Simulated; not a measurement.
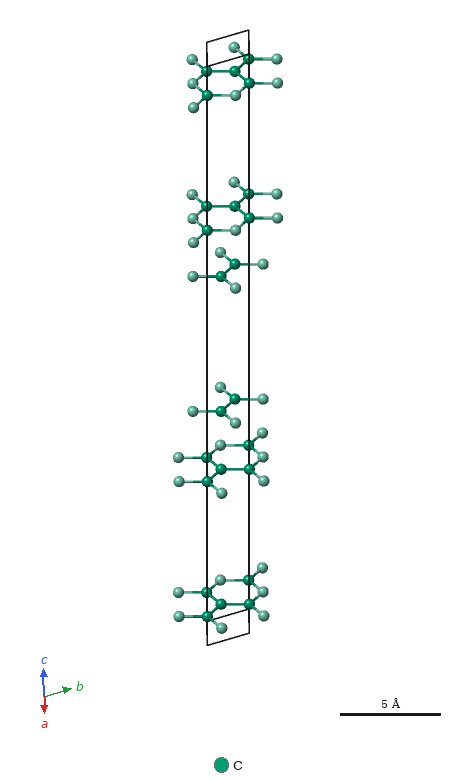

Fig. 1: The structure as given in the input (ball-and-stick view of the cell 3 times as large as that of the calculation, set on its symmetry axes, seen at an oblique angle; neighbours outside the cell are drawn fainter). Near neighbours in the crystal (not all of them lie inside the picture): C has 3 C at 1.42 Å.

Single-point calculation, with input and output: C

The run: single-point calculation of C (R-3m, 4 atoms in the cell). Method and program: DFT LDA, scalar-relativistic, plane waves, PAW, no spin polarisation.

The structure derives from an entry of the Crystallography Open Database. Figures and captions count atoms from 1; the log counts them from 0 in places.

The input:
```yaml
crystal:
  lattice:
    - [1.2299994602, 0.7101405194, 11.15]
    - [-1.2299994602, 0.7101405194, 11.15]
    - [0.0, -1.4202810389, 11.15]
  atoms:
    - { symbol: C, position: [0.05, 0.05, 0.05] }
    - { symbol: C, position: [0.95, 0.95, 0.95] }
    - { symbol: C, position: [0.283, 0.283, 0.283] }
    - { symbol: C, position: [0.717, 0.717, 0.717] }
basis:
  ecutwfc: 420
kpoints:
  mp_grid: { grid: [24, 24, 24] }
hamiltonian:
  xc: lda
scf:
  occupations: { method: gaussian, width: 0.15 }
output:
  forces: true
  stress: true
  eigenvalues: true
  write_density: true
  write_potential: true
  elf: true
  volumetric_format: npy
```

Hardware: 1 thread of Intel Xeon @ 2.50GHz (Skylake/Cascade Lake), 189 GiB of memory available, shared host.

Run as:
```bash
dft run input.yaml --threads 1 --pin off --max-ram 2560MiB --backend cpu --events-out ev --progress --plain --runs-dir out
```

Log:
```
basis.fft_grid_basis auto: the FFT boxes are laid along the combinations [[1, -1, 0], [0, 1, 0], [0, -1, 1]] of the cell's own vectors, 2.460, 11.240 and 2.460 Å long. The dense box has 18×80×18 points. Along the cell's own vectors, as sized, it would have 80×80×80, 19.75 times as many. Of the 12 symmetry operations that the crystal satisfies within crystal.symmetry.tolerance (time reversal apart; of a slab, those that keep its plane) the dense box along the cell's own vectors carries 12, and the one as laid loses 8 of those. basis.fft_grid_basis: typed keeps the cell's own vectors: state it where this run's energies or levels are differenced outside the engine with another run's, or held beside a run that keeps those vectors. Those combinations have planes normal to reciprocal vector 3, as the cell's own vectors have. Each planar average written beside output.write_density, output.write_potential has a row for each plane of the box: 18. The volumetric files lie along those combinations, not along the cell's own vectors: a cube or XSF file states them, and fields.json those of NumPy files.
Engine: dft, x86_64-unknown-linux-gnu
Pseudopotentials: kind: paw
Pseudopotential: C, paw, valence charge 4, recommended cutoff 420 eV (normal), C.paw
Functional definition: SPW92
  exchange = slater_x
  correlation = pw_c
Crystal: 4 atoms, lattice volume = 58.435 Å³
Basis set: ecut = 420 eV, 1117 PW (Γ), FFT grids on a1−a2, a2, −a2+a3
Bands: 12, of which v1, the nominal top of the filled ones, is band 8 counted from 1 (7 counted from 0)
Symmetry: 12 space group operations
Space group: R-3m (ITA 166), of the structure as read, at distance tolerance 3.9e-5 Å
k-points: 1313 of 13824
Non-local potential: C, projectors of the file, l = 0: 2, l = 1: 2, l = 2: 1
PAW form: soft (Blöchl's): semilocal exchange-correlation on the pseudo side does not see the compensation charge
PAW frozen core: C, regenerated for the run's functional, and the local potential with it (the file was generated under x = pbe(κ = 0.804, μ = 0.2195149727645171), c = pbe(β = 0.06672455060314922))
PAW one-centre angular grid: C, 110 points (default); XC on 64 Gauss nodes
Initial density: superposition of atomic densities (neutral atoms: chi_scale 0, normalization atom), corrected by the library's trained network
Initial wavefunctions: pseudopotential atomic-orbital guess
Functional: x = slater, c = lda
SCF iter   1: F=—  HF=-971.872750 eV  |F-HF|=—  |Δ(HF+E_count)|=         —  Δρ=5.08e-3  dr2=8.03e-3  ethr=1.77e-3  ⟨swp⟩=5.6  Hψ=96429  notcnv=0
preconditioner: auto → none  [metal: Δε(μ)=0.000 eV  Ē_g=15.131 eV  σ=0.150 eV  W_gap=0.00  n_scr=6 (ndim 8)  ℏωp=19.4 eV  f_vac=0.397  D(μ)=0.05/eV (n_scr^D=0)  sad-step TF]
SCF iter   2: F=—  HF=-971.872670 eV  |F-HF|=—  |Δ(HF+E_count)|=   7.92e-5  Δρ=2.83e-3  dr2=3.58e-3  ethr=5.02e-5  ⟨swp⟩=1.6  Hψ=27863  notcnv=0
SCF iter   3: F=—  HF=-971.873357 eV  |F-HF|=—  |Δ(HF+E_count)|=   6.86e-4  Δρ=8.69e-4  dr2=1.44e-3  ethr=2.24e-5  ⟨swp⟩=2.5  Hψ=28005  notcnv=0
SCF iter   4: F=—  HF=-971.872957 eV  |F-HF|=—  |Δ(HF+E_count)|=   4.00e-4  Δρ=1.57e-4  dr2=1.62e-5  ethr=9.02e-6  ⟨swp⟩=2.0  Hψ=21230  notcnv=0
SCF iter   5: F=—  HF=-971.873014 eV  |F-HF|=—  |Δ(HF+E_count)|=   5.76e-5  Δρ=5.04e-5  dr2=1.46e-6  ethr=1.01e-7  ⟨swp⟩=2.1  Hψ=26025  notcnv=0
SCF iter   6: F=—  HF=-971.873030 eV  |F-HF|=—  |Δ(HF+E_count)|=   1.58e-5  Δρ=1.60e-5  dr2=1.27e-7  ethr=9.12e-9  ⟨swp⟩=2.1  Hψ=25324  notcnv=0
SCF iter   7: F=-971.873031 eV  HF=-971.873031 eV  |F-HF|=4.02e-8  |Δ(HF+E_count)|=   5.11e-7  Δρ=8.14e-6  dr2=3.71e-8  ethr=6.25e-10  ⟨swp⟩=12.6  Hψ=127129  notcnv=0
SCF 1 converged in 7 iterations: F = -971.873031 eV  dr2 = 3.71e-8
  greatest PAW one-centre occupation: 0.666 electrons in one spin orbital (limit 2), on the C atom at site 1 (counted from 0), in its partial waves of l = 0
```

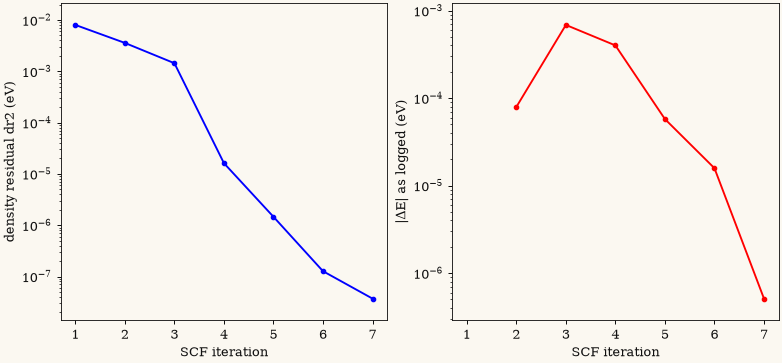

Fig. 2: Convergence of the self-consistent field: density residual dr2 and size of the energy change against the SCF iteration. The residual falls at every step.

```
SCF converged after 7 iterations
Free energy (F): -971.873031 eV
Harris-Foulkes:  -971.873031 eV  (|F-HF|=4.02e-8)
Internal energy: -971.872441 eV  (E = F + TS)
E sigma→0 (E₀):  -971.872736 eV
Entropy (-TS):   -0.000590 eV (-0.147 meV/atom)
Fermi energy:    2.256304 eV
--- Per-component energies (eV) ---
  E_band       = -109.030309
  E_kinetic    = 363.872382
  E_local      = -2337.171227  (includes V_loc(G=0)·N_el)
  E_nonlocal   = 113.699560
  E_hartree    = 1008.735981
  E_xc         = -189.963943
  E_vxc        = -236.166585  (∫ρ·V_xc dr)
  E_paw        = -367.612630  (= ΣΔE_a)
  E_vpaw       = -30.733096  (= ΣTr[D̂ρ^β])
  E_aug_tail   = 0.000036  (compensation charges beyond the density's cutoff)
  E_ewald      = 436.316071
  E_core_change = 0.251330  (= ΣΔE_core)
  E_smearing   = -0.000590  (= −TS)
  E_closure    = 0.000000  (closes the sum)
  Σ components = -971.873031   (vs F -971.873031, Δ=0.00e0)
--- Forces (eV/Å), atoms counted from 1 ---
  atom   1  C      0.00000000    -0.00000000     0.18273225
  atom   2  C     -0.00000000     0.00000000    -0.18273225
  atom   3  C      0.00000000    -0.00000000     0.19210779
  atom   4  C     -0.00000000     0.00000000    -0.19210779
  max |Σ_I F_I| component: 0.00e0 eV/Å
--- Stress (GPa, compression-positive) ---
       -4.700920      -0.000000      -0.000000
       -0.000000      -4.700920      -0.000000
       -0.000000      -0.000000      -0.097639
  P = ⅓ Tr σ = -3.1665 GPa (-31.665 kbar)
--- Band table (eV; the first three rows and the last of 1313) ---
  k-point 0: bands = ["-17.1599", "-17.0000", "-5.9195", "-4.9030", "-0.7527", "-0.7527", "-0.7431", "-0.7431", "5.4741", "7.2889", "8.3778", "10.5912"]
  k-point 1: bands = ["-17.1187", "-16.9593", "-5.8692", "-4.8543", "-0.9189", "-0.9074", "-0.8432", "-0.8321", "5.5296", "7.3398", "8.4307", "10.6125"]
  k-point 2: bands = ["-16.9954", "-16.8372", "-5.7189", "-4.7089", "-1.3943", "-1.3771", "-1.0962", "-1.0820", "5.6963", "7.4921", "8.5894", "10.6524"]
  k-point 1312: bands = ["-17.1598", "-16.9999", "-5.9190", "-4.9034", "-0.7522", "-0.7522", "-0.7436", "-0.7436", "5.9255", "6.2149", "9.8037", "10.5922"]
```

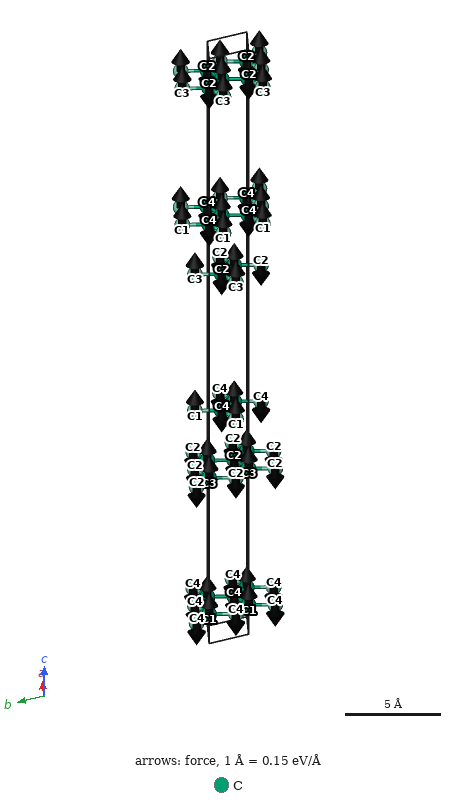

Fig. 3: Forces on the atoms as black arrows (ball-and-stick view of the cell 3 times as large as that of the calculation, set on its symmetry axes, seen at an oblique angle; neighbours outside the cell are drawn fainter; atoms are numbered from 1 in the order of the input). The largest act on C3, C4 (0.19 eV/Å); C1, C2 (0.18 eV/Å). The geometry is not a stationary point of this energy.

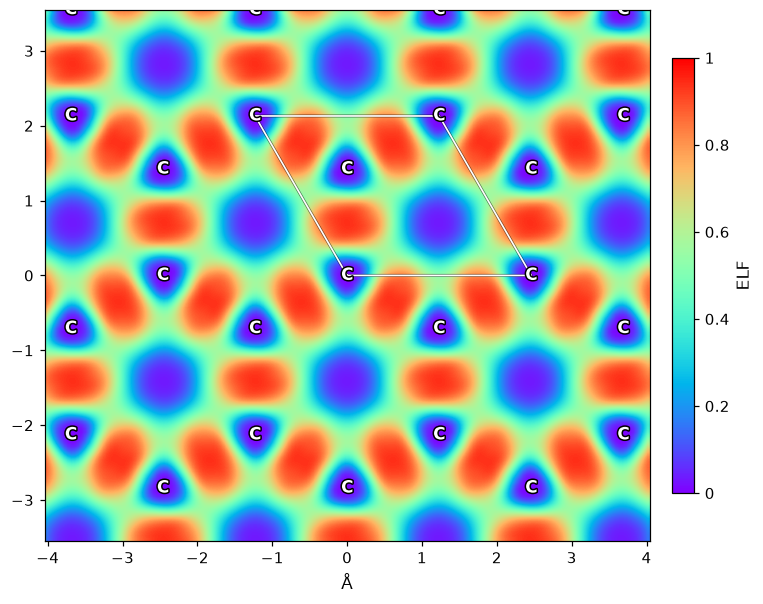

Fig. 4: ELF on the (001) plane of the conventional cell. The section cuts through C sites. Core electrons are frozen (PAW), so the fields are smoothed inside the atomic spheres.

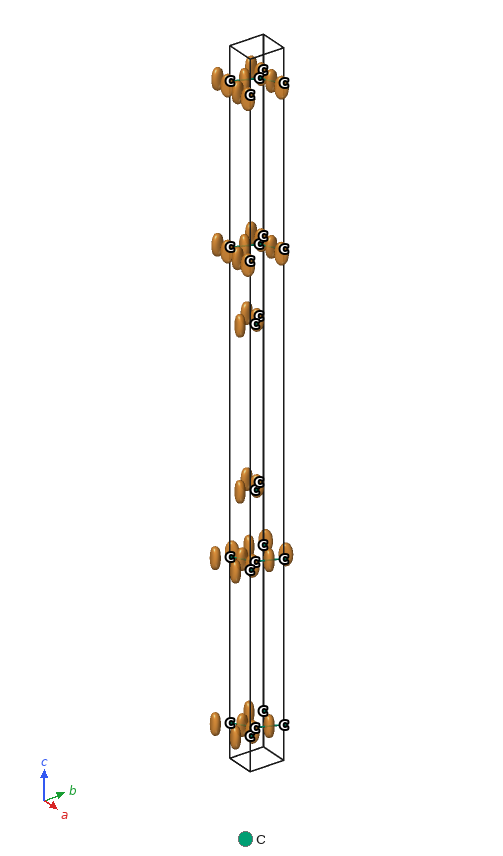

Fig. 5: Isosurface of the ELF at 0.85 (orange), seen slightly off an axis. Core shells and regions of very low density are left out. Sticks mark near contacts. The outline is the cell set on symmetry axes. Values along the shortest contacts: C–C (1.42 Å): the ELF peaks at about 0.95 between the atoms (a covalent bond).

Key numbers:

- outcome: converged
- space group (tolerance 0.01 Å): R-3m (166)
- electrons treated: 16
- free energy: −971.8730 eV
- Fermi energy: 2.256 eV
- gap on the k-point mesh: none (metallic)
- pressure: −3.17 GPa
- largest force (length of the vector): 0.192 eV/Å
- wall time: 3 min
- peak memory: 1 GiB
